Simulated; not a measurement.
# GaAs+ (doublet): geometry optimisation

Where does this start of GaAs+ (doublet) end when it is relaxed?

Program: an electronic-structure code, Gaussian basis. Level of theory: UKS PBE0/def2-TZVP. These are calculated values, not measurements.

### Step 1. Where the work starts

2 atoms, charge 1, spin multiplicity 2.

Atoms are counted from 1 here; the program's logs count them from 0.

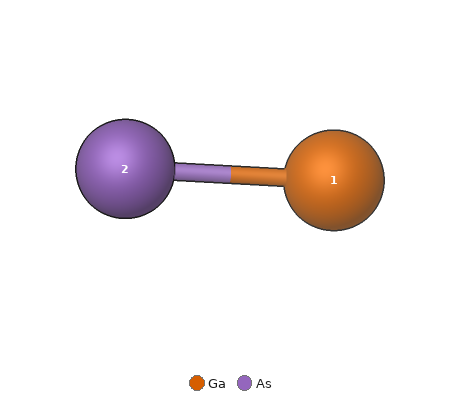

Start geometry, drawn with gallium orange, arsenic purple; atoms are numbered from 1 in the order of the file.

Geometry (Å):

```xyz
2
charge 1, multiplicity 2
Ga    0.0000    0.0000    0.0000
As    0.0000    0.0000    2.2413
```

The start is set by covalent radii. Sticks and bond lists go by distance. No spin-orbit coupling is included. 

### Step 2. Relaxation

Contents of in.yaml:

```yaml
crystal:
  periodic: [false, false, false]
  atoms:
    - {symbol: Ga, position_ang: [0.000000, 0.000000, 0.000000]}
    - {symbol: As, position_ang: [0.000000, 0.000000, 2.241300]}
basis:
  gaussian: {orbitals: def2-TZVP}
total_charge: 1
magnetization: {spin_polarized: true, initial_magnetization: 1}
hamiltonian: {xc: pbe0}
relax: {f_tol: 0.004, max_steps: 80}
```

Started as:

```
$ dft run in.yaml --threads 1 --pin off --events-out ev --progress --plain --max-ram 2176MiB
```

The program printed:

```text
Functional definition: PBE0
  name "PBE0"
  cite "Adamo & Barone, J. Chem. Phys. 110, 6158 (1999) doi:10.1063/1.478522"
  cite "Perdew, Burke & Ernzerhof, Phys. Rev. Lett. 77, 3865 (1996) doi:10.1103/PhysRevLett.77.3865"
  parent pbe
  parameter a = 0.25
  parameter kappa = 0.804
  parameter beta = 0.06672455060314922
  exchange = (1 - a)*pbe_x(kappa = kappa, mu = beta*pi^2/3) + a*exact_x
  correlation = pbe_c(beta = beta)
664 factors; integrals over basis functions are off by at most 2.7e-4 eV
mean field evaluation 1: about -113190.1235 eV, gradient 2.5e1 eV
mean field evaluation 2: about -113159.4920 eV, gradient 6.6e1 eV
mean field evaluation 4: about -113194.8348 eV, gradient 4.1e0 eV
mean field evaluation 8: about -113195.0008 eV, gradient 9.9e-2 eV
mean field evaluation 16: about -113195.0011 eV, gradient 3.2e-4 eV
mean field evaluation 32: about -113195.6992 eV, gradient 1.1e-4 eV
mean field evaluation 64: about -113195.0011 eV, gradient 2.3e-3 eV
mean field -113195.69918573 eV, -4159.8652182747 hartree, gradient 1.3e-5 eV, S^2 1.765334; 5 other end points of the search recorded, 0 dependent functions left out
the calculation of the forces begins
reference -113195.69920844 eV, -4159.8652191094 hartree; 32, 31 occupied and 64, 65 virtual orbitals, 664 factors
relax step   1: F+E_penalty+E_count = -113195.69918573 eV  Δ(F+E_penalty+E_count) = +0.000e0 eV  max|allowed force component| = 2.872e0 eV/Å  Δτ_max = 0.0000 Å  (272 SCF iters, accepted)
these checks for a lower state are left out or cut short: starts, cluster_reference, orbital_swaps, neighbouring_geometries, increment
664 factors; integrals over basis functions are off by at most 3.4e-4 eV
mean field evaluation 96: about -113195.8876 eV, gradient 3.2e-3 eV
mean field -113196.01132357 eV, -4159.8766891288 hartree, gradient 1.9e-5 eV, S^2 1.767525; 1 other end points of the search recorded, 0 dependent functions left out
the calculation of the forces begins
reference -113196.01134680 eV, -4159.8766899828 hartree; 32, 31 occupied and 64, 65 virtual orbitals, 664 factors
relax step   2: F+E_penalty+E_count = -113196.01132357 eV  Δ(F+E_penalty+E_count) = -3.121e-1 eV  max|allowed force component| = 8.375e-1 eV/Å  Δτ_max = 0.0904 Å  (103 SCF iters, accepted)
these checks for a lower state are left out or cut short: starts, cluster_reference, orbital_swaps, neighbouring_geometries, increment
664 factors; integrals over basis functions are off by at most 3.8e-4 eV
mean field -113196.06505501 eV, -4159.8786637229 hartree, gradient 1.7e-5 eV, S^2 1.768440; 1 other end points of the search recorded, 0 dependent functions left out
the calculation of the forces begins
reference -113196.06507854 eV, -4159.8786645877 hartree; 32, 31 occupied and 64, 65 virtual orbitals, 664 factors
relax step   3: F+E_penalty+E_count = -113196.06505501 eV  Δ(F+E_penalty+E_count) = -5.373e-2 eV  max|allowed force component| = 2.110e-1 eV/Å  Δτ_max = 0.0540 Å  (101 SCF iters, accepted)
these checks for a lower state are left out or cut short: starts, cluster_reference, orbital_swaps, neighbouring_geometries, increment
664 factors; integrals over basis functions are off by at most 4.0e-4 eV
mean field evaluation 128: about -113195.9684 eV, gradient 3.4e-6 eV
mean field -113196.07051972 eV, -4159.8788645472 hartree, gradient 1.7e-5 eV, S^2 1.768752; 1 other end points of the search recorded, 0 dependent functions left out
the calculation of the forces begins
reference -113196.07054341 eV, -4159.8788654178 hartree; 32, 31 occupied and 64, 65 virtual orbitals, 664 factors
relax step   4: F+E_penalty+E_count = -113196.07051972 eV  Δ(F+E_penalty+E_count) = -5.465e-3 eV  max|allowed force component| = 2.021e-2 eV/Å  Δτ_max = 0.0306 Å  (103 SCF iters, accepted)
these checks for a lower state are left out or cut short: starts, cluster_reference, orbital_swaps, neighbouring_geometries, increment
664 factors; integrals over basis functions are off by at most 4.0e-4 eV
mean field -113196.07058279 eV, -4159.8788668651 hartree, gradient 1.8e-5 eV, S^2 1.768728; 1 other end points of the search recorded, 0 dependent functions left out
the calculation of the forces begins
reference -113196.07060646 eV, -4159.8788677351 hartree; 32, 31 occupied and 64, 65 virtual orbitals, 664 factors
relax step   5: F+E_penalty+E_count = -113196.07058279 eV  Δ(F+E_penalty+E_count) = -6.307e-5 eV  max|allowed force component| = 5.078e-5 eV/Å  Δτ_max = 0.0031 Å  (89 SCF iters, accepted)
664 factors; integrals over basis functions are off by at most 4.0e-4 eV
mean field evaluation 160: about -113194.8192 eV, gradient 3.8e-3 eV
mean field evaluation 192: about -113194.8038 eV, gradient 4.1e-1 eV
mean field -113196.07058279 eV, -4159.8788668651 hartree, gradient 1.8e-5 eV, S^2 1.768728; 7 other end points of the search recorded, 0 dependent functions left out
the calculation of the forces begins
reference -113196.07060646 eV, -4159.8788677351 hartree; 32, 31 occupied and 64, 65 virtual orbitals, 664 factors
Total energy: -113196.07060646 eV, -4159.8788677351 hartree
Atom 0 at    -0.000000     0.000000    -0.171941 Å, force     0.000000    -0.000000    -0.000051 eV/Å
Atom 1 at     0.000000    -0.000000     2.413241 Å, force     0.000000     0.000000     0.000051 eV/Å
Dipole moment:    -0.000000     0.000000    -0.466252 e Å
```

It took 57 s on 1 thread of Intel Xeon Platinum 8488C, shared host; peak memory 0.28 GiB.

The steps of the relaxation:

```
step  energy from step 1 (eV)  largest force component (eV/Å)
   1                   0.0000                          2.8721
   2                  -0.3121                          0.8375
   3                  -0.3659                          0.2110
   4                  -0.3713                          0.0202
   5                  -0.3714                          0.0001
```

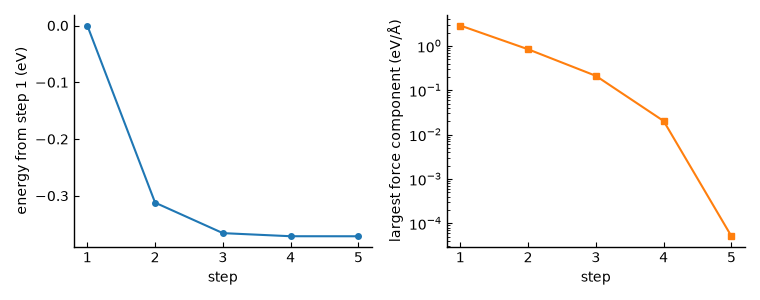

Energy and force, step by step.

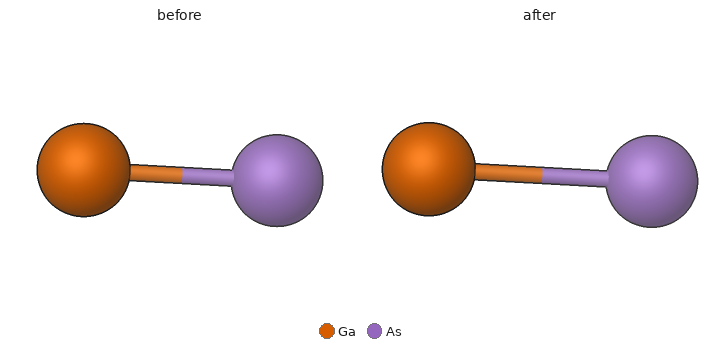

The geometry before (left) and after (right).

The bond:

| bond | before (Å) | after (Å) | change (Å) |
| --- | --- | --- | --- |
| Ga1–As2 | 2.241 | 2.585 | +0.344 |

Mulliken charges at the end point, from the report:

```
atom  value (e)
 Ga1       0.77
 As2       0.23
```

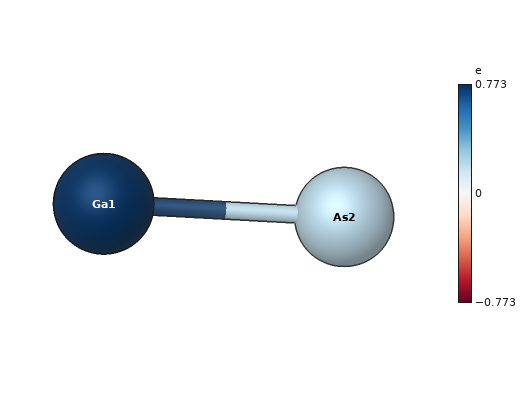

Mulliken charges at the end point, from the report, as colours on the atoms.

At the end: Bond lengths: Ga1–As2 2.585 Å.

### Step 3. Results

| quantity | value |
| --- | --- |
| steps | 5 |
| energy gained | 0.371 eV |
| shift from the start (rms) | 0.172 Å |
| total energy | -113196.0706 eV |
| ⟨S²⟩ | 1.769 |

The bonds of the start are those of the end. Ga1–As2 went from 2.241 to 2.585 Å. The determinant is spin-contaminated (excess 1.02). No vibrations were run, so this is a stationary point, not a proven minimum, and this spin need not be the ground state's.
